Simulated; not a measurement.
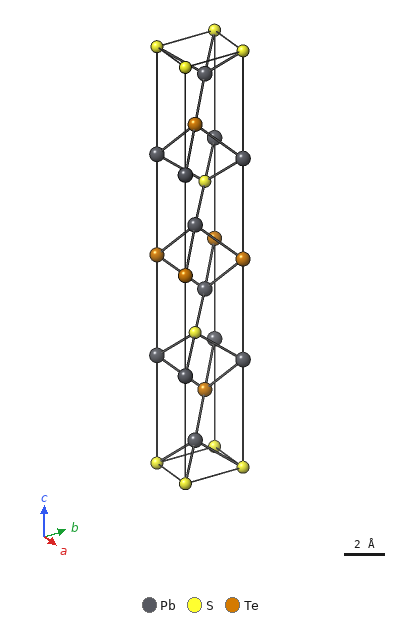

**Figure 1.** The input geometry of run A (ball-and-stick view of the cell 3 times as large as that of the calculation, set on its symmetry axes, seen slightly off an axis). An atom can appear more than once, as a periodic image. Near neighbours in the periodic cell (some may lie outside the picture): Pb has 3 S at 3.04 Å and 3 Te at 3.25 Å; S has 6 Pb at 3.04 Å; Te has 6 Pb at 3.25 Å.

# Two runs on Pb2TeS

System: Pb2TeS (R-3m, 4 atoms in the cell).
Method of run A: DFT, PBE, dispersion d4, plane waves, PAW, no spin polarisation.

The structure derives from a Materials Project entry. Text and figures count atoms from 1; the logs count them from 0 in places.

**Input, run A**
```yaml
crystal:
  lattice:
    - [2.221712721722, 1.282706437932, 7.261613267883]
    - [-2.221712721722, 1.282706437932, 7.261613267883]
    - [9.809318318507e-34, -2.565412875913, 7.261613267874]
  atoms:
    - { symbol: Pb, position: [0.7414892476882, 0.7414892476882, 0.7414892476882] }
    - { symbol: Pb, position: [0.2585107523118, 0.2585107523118, 0.2585107523118] }
    - { symbol: S, position: [-1.536471820117e-31, -1.538228943833e-31, 3.074566395066e-31] }
    - { symbol: Te, position: [0.5, 0.5, 0.5] }
basis:
  ecutwfc: 420
  ecutrho_ratio: 4
kpoints:
  mp_grid: { grid: [6, 6, 6] }
hamiltonian:
  xc: pbe
  dispersion: d4
scf:
  occupations: { method: gaussian, width: 0.05 }
  algorithm: direct_min
output:
  forces: true
  stress: true
```

Launched with:
```bash
dft run input.yaml --threads 4 --pin off --max-ram 8192MiB --backend cpu --events-out ev --progress --plain --runs-dir out
```

Hardware: 4 threads of Arm Neoverse N1, 24 GiB of memory available, shared host.

**Output, shortened to warnings, some set-up lines, iterations and results (run A)**
```
WARN: dispersion: an atom stands within reach of a switch of its C6 between two reference coordination numbers of its element: through that C6 alone, e_disp changes by 0.025 eV or more while the distances to its neighbours run over a stretch of 0.05 Å that contains this geometry (sites counted from 0 in the run's list of atoms or, in a supercell that it derives, in that cell's: here a list of 4) …
Basis set: ecut = 420 eV, 2437 PW (Γ), FFT grids on a1−a3, a2−a3, a3, exchange–correlation on 60×60×108 points (8 copies of the dense FFT grid, shifted against one another)
Symmetry: 12 space group operations
k-points: 32 of 216
Initial density: superposition of atomic densities (neutral atoms: chi_scale 0, normalization atom), corrected by the library's trained network
[...]
SCF iter   1: F=—  HF=-31698.255071 eV  |F-HF|=—  |Δ(HF+E_count)|=         —  Δρ=9.80e-4  dr2=2.83e-3  ethr=1.77e-3  ⟨swp⟩=8.3  Hψ=3958  notcnv=0
SCF iter   2: F=—  HF=-31698.256163 eV  |F-HF|=—  |Δ(HF+E_count)|=   1.09e-3  Δρ=3.78e-4  dr2=5.48e-4  ethr=5.67e-6  ⟨swp⟩=5.4  Hψ=3032  notcnv=0  defer=5
SCF iter   3: F=—  HF=-31698.256076 eV  |F-HF|=—  |Δ(HF+E_count)|=   8.78e-5  Δρ=2.02e-4  dr2=8.36e-5  ethr=1.10e-6  ⟨swp⟩=3.1  Hψ=2197  notcnv=0  defer=2
SCF iter   4: F=—  HF=-31698.256050 eV  |F-HF|=—  |Δ(HF+E_count)|=   2.60e-5  Δρ=5.18e-5  dr2=1.14e-5  ethr=1.67e-7  ⟨swp⟩=3.2  Hψ=1861  notcnv=0  defer=1
SCF iter   5: F=—  HF=-31698.256048 eV  |F-HF|=—  |Δ(HF+E_count)|=   1.89e-6  Δρ=6.61e-6  dr2=8.25e-8  ethr=1.19e-10  ⟨swp⟩=5.1  Hψ=5400  notcnv=0
SCF iter   6: F=-31698.256048 eV  HF=-31698.256048 eV  |F-HF|=1.18e-8  |Δ(HF+E_count)|=   2.36e-8  Δρ=2.62e-6  dr2=1.36e-8  ethr=1.10e-10  ⟨swp⟩=4.0  Hψ=2550  notcnv=0
SCF 1 converged in 6 iterations: F = -31698.256048 eV  dr2 = 1.36e-8
  Residual-converged pass: ⟨swp⟩=3.2  Hψ=2109  notcnv=0  max |occ|·‖R‖ = 6.6e-6 eV (tolerance 6.7e-6 eV)  dr2=1.41e-8  dr2_onsite=7.17e-10  max |Δocc| = 1.4e-24
SCF converged after 6 iterations
Stability not checked: this state was not tested for a lower state beside it, because a direct minimisation reached the state, and no test of it is asked (direct_minimisation; see scf.lower_state_search)
Free energy (F): -31698.256048 eV
Harris-Foulkes:  -31698.256048 eV  (|F-HF|=1.18e-8)
Internal energy: -31698.256048 eV  (E = F + TS)
E sigma→0 (E₀):  -31698.256048 eV
Fermi energy:    8.271607 eV
--- Per-component energies (eV) ---
  E_band       = -395.651242
  E_kinetic    = 859.361937
  E_local      = -3759.658368  (includes V_loc(G=0)·N_el)
  E_nonlocal   = 418.294327
  E_hartree    = 1795.030600
  E_xc         = -662.959554
  E_vxc        = -456.073909  (∫ρ·V_xc dr)
  E_paw        = -26069.860392  (= ΣΔE_a)
  E_vpaw       = -1047.636821  (= ΣTr[D̂ρ^β])
  E_aug_tail   = -0.000092  (compensation charges beyond the density's cutoff)
  E_ewald      = -4276.878764
  E_disp       = -1.585742  (pairwise vdW)
  E_smearing   = -0.000000  (= −TS)
  E_closure    = -0.000000  (closes the sum)
  Σ components = -31698.256048   (vs F -31698.256048, Δ=0.00e0)
--- Forces (eV/Å), atoms counted from 1 ---
  atom   1  Pb     0.00000000    -0.00000000     0.02117219
  atom   2  Pb     0.00000000     0.00000000    -0.02117219
  atom   3  S      0.00000000    -0.00000000     0.00000000
  atom   4  Te     0.00000000    -0.00000000     0.00000000
  max |Σ_I F_I| component: 6.94e-18 eV/Å
--- Stress (GPa, compression-positive) ---
       -1.176266       0.000000      -0.000000
        0.000000      -1.176266      -0.000000
       -0.000000      -0.000000      -1.154180
  P = ⅓ Tr σ = -1.1689 GPa (-11.689 kbar)
```

The input of run B differs as follows (lines with − go, lines with + come):
```diff
+  xc_grid: 4
-  dispersion: d4
-  algorithm: direct_min
```

Predict how the results change.

The total energies belong to different models, so their difference says nothing on which is more stable or more accurate. The pressure goes from −1.17 to −0.04 GPa. The largest force goes from 0.021 to 0.000 eV/Å. On the same kind of shared host run B took about 0.29 times as long.

**Output, shortened to warnings, some set-up lines, iterations and results (run B)**
```
Basis set: ecut = 420 eV, 2437 PW (Γ), FFT grids on a1−a3, a2−a3, a3, exchange–correlation on 120×120×216 points (64 copies of the dense FFT grid, shifted against one another)
Symmetry: 12 space group operations
k-points: 32 of 216
Initial density: superposition of atomic densities (neutral atoms: chi_scale 0, normalization atom), corrected by the library's trained network
[...]
SCF iter   1: F=—  HF=-31696.673342 eV  |F-HF|=—  |Δ(HF+E_count)|=         —  Δρ=1.01e-3  dr2=2.95e-3  ethr=1.77e-3  ⟨swp⟩=6.9  Hψ=4166  notcnv=0
SCF iter   2: F=—  HF=-31696.670182 eV  |F-HF|=—  |Δ(HF+E_count)|=   3.16e-3  Δρ=4.49e-4  dr2=1.79e-4  ethr=5.90e-6  ⟨swp⟩=2.1  Hψ=1897  notcnv=0
SCF iter   3: F=—  HF=-31696.670259 eV  |F-HF|=—  |Δ(HF+E_count)|=   7.67e-5  Δρ=2.29e-4  dr2=4.94e-5  ethr=3.58e-7  ⟨swp⟩=2.9  Hψ=1687  notcnv=0
SCF iter   4: F=—  HF=-31696.670307 eV  |F-HF|=—  |Δ(HF+E_count)|=   4.81e-5  Δρ=4.66e-5  dr2=3.07e-6  ethr=9.88e-8  ⟨swp⟩=3.0  Hψ=1728  notcnv=0
SCF iter   5: F=—  HF=-31696.670310 eV  |F-HF|=—  |Δ(HF+E_count)|=   2.89e-6  Δρ=1.80e-5  dr2=7.39e-7  ethr=6.15e-9  ⟨swp⟩=2.0  Hψ=1726  notcnv=0
SCF iter   6: F=-31696.670310 eV  HF=-31696.670310 eV  |F-HF|=4.69e-8  |Δ(HF+E_count)|=   4.31e-7  Δρ=5.06e-6  dr2=4.90e-8  ethr=2.00e-10  ⟨swp⟩=3.3  Hψ=3925  notcnv=0
SCF 1 converged in 6 iterations: F = -31696.670310 eV  dr2 = 4.90e-8
SCF converged after 6 iterations
Free energy (F): -31696.670310 eV
Harris-Foulkes:  -31696.670310 eV  (|F-HF|=4.69e-8)
Internal energy: -31696.670310 eV  (E = F + TS)
E sigma→0 (E₀):  -31696.670310 eV
Fermi energy:    8.271598 eV
--- Per-component energies (eV) ---
  E_band       = -395.653386
  E_kinetic    = 859.361496
  E_local      = -3759.660535  (includes V_loc(G=0)·N_el)
  E_nonlocal   = 418.295372
  E_hartree    = 1795.032714
  E_xc         = -662.959331
  E_vxc        = -456.073588  (∫ρ·V_xc dr)
  E_paw        = -26069.861170  (= ΣΔE_a)
  E_vpaw       = -1047.637597  (= ΣTr[D̂ρ^β])
  E_aug_tail   = -0.000092  (compensation charges beyond the density's cutoff)
  E_ewald      = -4276.878764
  E_smearing   = -0.000000  (= −TS)
  E_closure    = 0.000000  (closes the sum)
  Σ components = -31696.670310   (vs F -31696.670310, Δ=0.00e0)
--- Forces (eV/Å), atoms counted from 1 ---
  atom   1  Pb     0.00000000    -0.00000000    -0.00001804
  atom   2  Pb     0.00000000     0.00000000     0.00001804
  atom   3  S     -0.00000000     0.00000000    -0.00000000
  atom   4  Te    -0.00000000     0.00000000     0.00000000
  max |Σ_I F_I| component: 2.95e-29 eV/Å
--- Stress (GPa, compression-positive) ---
       -0.040608       0.000000      -0.000000
        0.000000      -0.040608      -0.000000
       -0.000000      -0.000000      -0.037600
  P = ⅓ Tr σ = -0.0396 GPa (-0.396 kbar)
```

**The two runs side by side**

```tsv
quantity	run A	run B
outcome	converged	converged
free energy per atom (eV)	−7924.5640	−7924.1676
gap on the mesh (eV)	0.64	–
pressure (GPa)	−1.17	−0.04
largest force (eV/Å)	0.021	0.000
irreducible k-points	32	32
plane waves at Γ	2437	2437
SCF iterations	–	6
wall time (shared host)	12 s	3.5 s
```

For both runs: Spin–orbit coupling is left out, which matters for Pb.
